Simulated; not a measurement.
# A series of single points on ScIr

System: ScIr (2 atoms in the cell).
Method: DFT, PBEsol, PAW with the program's default frozen-core files, scalar-relativistic; elastic constants from stresses of strained cells, no spin polarisation.

The 7 runs differ only in the geometry, by an even scaling of the cell at fixed fractional positions. The structure derives from an entry of the Crystallography Open Database.

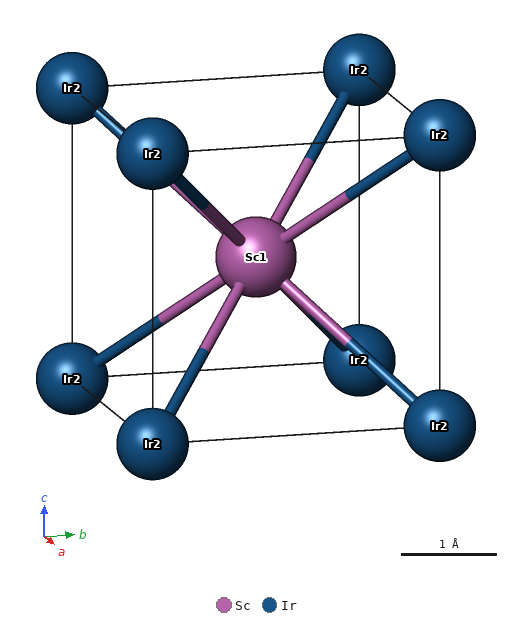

Figure 1. The structure of run 4 (ball-and-stick view of the cell of the calculation, seen slightly off an axis; atoms are numbered from 1 in the order of the input).

## Input of run 4
```yaml
crystal:
  lattice:
    - [3.16677494688, 0.0, 0.0]
    - [0.0, 3.16677494688, 0.0]
    - [0.0, 0.0, 3.16677494688]
  atoms:
    - { symbol: Sc, position: [0.5, 0.5, 0.5] }
    - { symbol: Ir, position: [0.0, 0.0, 0.0] }
kpoints:
  mp_grid: { grid: [14, 14, 14] }
scf:
  occupations: { method: fermi_dirac, width: 0.05 }
hamiltonian:
  xc: pbesol
  pseudopotentials: { kind: paw }
elastic:
  mode: relaxed_ion
  stencil: two_point
  amplitude: 0.005
```

Command:
```bash
dft run input.yaml --threads 1 --pin off --max-ram 3072MiB --backend cpu --events-out ev --progress --plain --runs-dir out
```

Lattice vectors (Å) and fractional positions of run 4:
```
   3.166775    0.000000    0.000000
   0.000000    3.166775    0.000000
   0.000000    0.000000    3.166775
Sc  0.500000  0.500000  0.500000
Ir  0.000000  0.000000  0.000000
```

Run 6 differs from it as follows:
```diff
-    - [3.16677494688, 0.0, 0.0]
-    - [0.0, 3.16677494688, 0.0]
-    - [0.0, 0.0, 3.16677494688]
+    - [3.18326475357, 0.0, 0.0]
+    - [0.0, 3.18326475357, 0.0]
+    - [0.0, 0.0, 3.18326475357]
```

## Results, with one run withheld

```tsv
run	volume per atom (Å³)	free energy per atom, from the lowest run given (meV)	pressure (GPa)
1	15.108	48.84	15.02
2	15.435	23.33	10.01
3	15.650	11.98	7.01
4	15.879	4.12	4.01
5	16.042	1.07	2.00
6	16.128	?	?
7	16.214	0.00	0.01
```

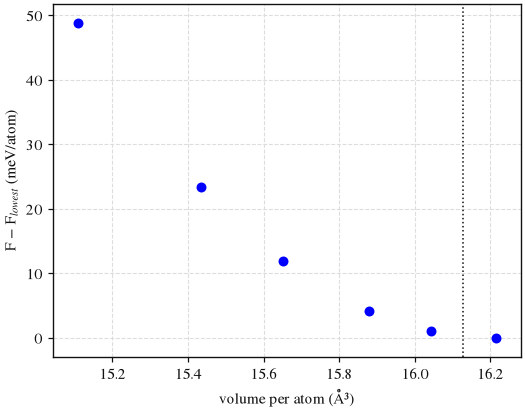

Figure 2. Free energy per atom of the runs given; the dotted line marks run 6.

Fit the runs given and predict run 6.

A cubic polynomial in V^(−2/3) (the Birch–Murnaghan form), fitted to the 6 runs given, misses them by at most 0.02 meV per atom. With x = V^(−2/3) − 0.15940 Å⁻², it reads F = 9.3633 + 5669.1 x + 8.614e+05 x² + 1.1264e+06 x³ (meV per atom). At run 6 it gives 0.27 meV per atom, and the run itself gives 0.27. The slope of the fit gives a pressure −dF/dV of 1.00 GPa there, and the run prints 0.99 GPa. The fit has no minimum inside this range.

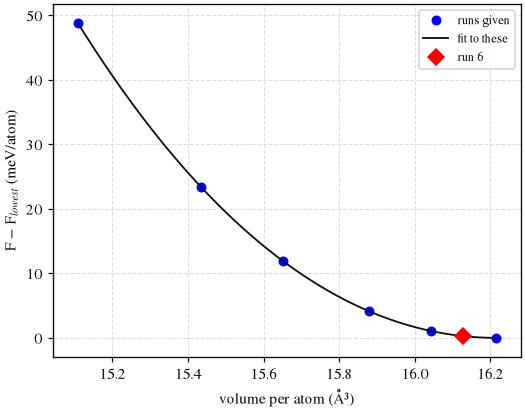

Figure 3. The fit and the withheld run.

## Output, shortened to warnings, some set-up lines, iterations and results (run 6)
```
Basis set: ecut = 420 eV, 619 PW (Γ), exchange–correlation on 48×48×48 points (8 copies of the dense FFT grid, shifted against one another)
Symmetry: 48 space group operations
k-points: 120 of 2744
Initial density: superposition of atomic densities (neutral atoms: chi_scale 0, normalization atom), corrected by the library's trained network
[...]
SCF iter   1: F=—  HF=-13912.422982 eV  |F-HF|=—  |Δ(HF+E_count)|=         —  Δρ=1.10e-2  dr2=6.54e-2  ethr=1.77e-3  ⟨swp⟩=3.7  Hψ=8628  notcnv=0
SCF iter   2: F=—  HF=-13912.418015 eV  |F-HF|=—  |Δ(HF+E_count)|=   4.97e-3  Δρ=7.43e-3  dr2=3.33e-2  ethr=2.34e-4  ⟨swp⟩=2.0  Hψ=3508  notcnv=0
SCF iter   3: F=—  HF=-13912.413246 eV  |F-HF|=—  |Δ(HF+E_count)|=   4.77e-3  Δρ=1.17e-3  dr2=5.28e-4  ethr=1.19e-4  ⟨swp⟩=1.9  Hψ=2629  notcnv=0
SCF iter   4: F=—  HF=-13912.413157 eV  |F-HF|=—  |Δ(HF+E_count)|=   8.87e-5  Δρ=2.30e-4  dr2=6.10e-6  ethr=1.88e-6  ⟨swp⟩=2.3  Hψ=3046  notcnv=0
SCF iter   5: F=—  HF=-13912.413174 eV  |F-HF|=—  |Δ(HF+E_count)|=   1.69e-5  Δρ=1.39e-5  dr2=5.46e-8  ethr=2.18e-8  ⟨swp⟩=2.4  Hψ=3232  notcnv=0
[... 32 lines ...]
SCF iter   3: F=—  HF=-13912.412939 eV  |F-HF|=—  |Δ(HF+E_count)|=   1.21e-7  Δρ=4.83e-6  dr2=4.05e-10  ethr=2.95e-11  ⟨swp⟩=1.0  Hψ=8229  notcnv=0
SCF iter   4: F=—  HF=-13912.412939 eV  |F-HF|=—  |Δ(HF+E_count)|=   3.03e-9  Δρ=2.53e-7  dr2=1.52e-12  ethr=1.45e-12  ⟨swp⟩=2.3  Hψ=11955  notcnv=0
SCF iter   5: F=—  HF=-13912.412939 eV  |F-HF|=—  |Δ(HF+E_count)|=  1.27e-11  Δρ=3.79e-8  dr2=1.04e-13  ethr=1.00e-12  ⟨swp⟩=4.0  Hψ=27213  notcnv=0
SCF iter   6: F=-13912.412939 eV  HF=-13912.412939 eV  |F-HF|=5.46e-12  |Δ(HF+E_count)|=  5.46e-12  Δρ=5.24e-9  dr2=2.38e-15  ethr=1.00e-12  ⟨swp⟩=3.7  Hψ=23305  notcnv=0
SCF 5 converged in 6 iterations: F = -13912.412939 eV  dr2 = 2.38e-15
SCF converged after 9 iterations
Free energy (F): -13912.413172 eV
Harris-Foulkes:  -13912.413172 eV  (|F-HF|=3.64e-12)
Internal energy: -13912.406548 eV  (E = F + TS)
E sigma→0 (E₀):  -13912.409860 eV
Entropy (-TS):   -0.006624 eV (-3.312 meV/atom)
Fermi energy:    18.473453 eV
--- Per-component energies (eV) ---
  E_band       = -264.523211
  E_kinetic    = 887.652718
  E_local      = -1985.852142  (includes V_loc(G=0)·N_el)
  E_nonlocal   = 159.675262
  E_hartree    = 727.558927
  E_xc         = -371.543055
  E_vxc        = -430.533135  (∫ρ·V_xc dr)
  E_paw        = -10020.829920  (= ΣΔE_a)
  E_vpaw       = -350.583821  (= ΣTr[D̂ρ^β])
  E_aug_tail   = 0.000054  (compensation charges beyond the density's cutoff)
  E_ewald      = -3309.462701
  E_core_change = 0.394310  (= ΣΔE_core)
  E_smearing   = -0.006624  (= −TS)
  E_closure    = 0.000000  (closes the sum)
  Σ components = -13912.413172   (vs F -13912.413172, Δ=0.00e0)
--- Forces (eV/Å), atoms counted from 1 ---
  atom   1  Sc     0.00000000     0.00000000     0.00000000
  atom   2  Ir    -0.00000000     0.00000000    -0.00000000
  max |Σ_I F_I| component: 2.51e-29 eV/Å
--- Stress (GPa, compression-positive) ---
        0.988329       0.000000       0.000000
        0.000000       0.988329       0.000000
        0.000000       0.000000       0.988329
  P = ⅓ Tr σ = 0.9883 GPa (9.883 kbar)
--- Elastic constants: 2 strain directions × 2 members + reference (group order 48) ---
  dense FFT box of the reference and of every strained cell: 24×24×24
  strains applied: 11, 23; error gains: componentwise 1.00 (the most a stress slope's error grows in a printed constant), spectral 1.73 (1 for all six strains in a standard setting)
  C = ∂σ_k/∂η_j (tension-positive GPa; Voigt order 11 22 33 23 13 12):
       191.145    185.584    185.584     -0.000     -0.000     -0.000
       185.584    191.145    185.584     -0.000     -0.000     -0.000
       185.584    185.584    191.145     -0.000     -0.000     -0.000
        -0.000     -0.000     -0.000     92.466      0.000      0.000
         0.000      0.000     -0.000      0.000     92.466      0.000
        -0.000     -0.000      0.000      0.000      0.000     92.466
  reference stress σ⁰ (GPa):     -0.988     -0.988     -0.988     -0.000     -0.000     -0.000
  C* (energy form; C + prestress term) asymmetry max|C*_kj − C*_jk| = 2.842e-14 GPa — a small one proves nothing (zero by symmetry where the batch's group is 432, −43m or m−3m); a large one is finite-difference/SCF noise where every solve meets its electron count
  moduli (Voigt/Reuss/Hill, GPa): K = 187.44/187.44/187.44   G = 56.59/6.65/31.62   E = 89.81   ν = 0.420
  mechanically stable: yes (min eigenvalue of sym C = 5.56 GPa)
[...]
```

Notes: Spin–orbit coupling is left out, which matters for Ir.

Timing: 7 timed runs behind this (PBEsol elastic-constant; inputs of 2 atoms) took 22 to 24 s of wall time each (median 23 s), on one thread of Intel Xeon 6975P-C (Granite Rapids). The hosts were shared, so the times are rough. The program was a development build.
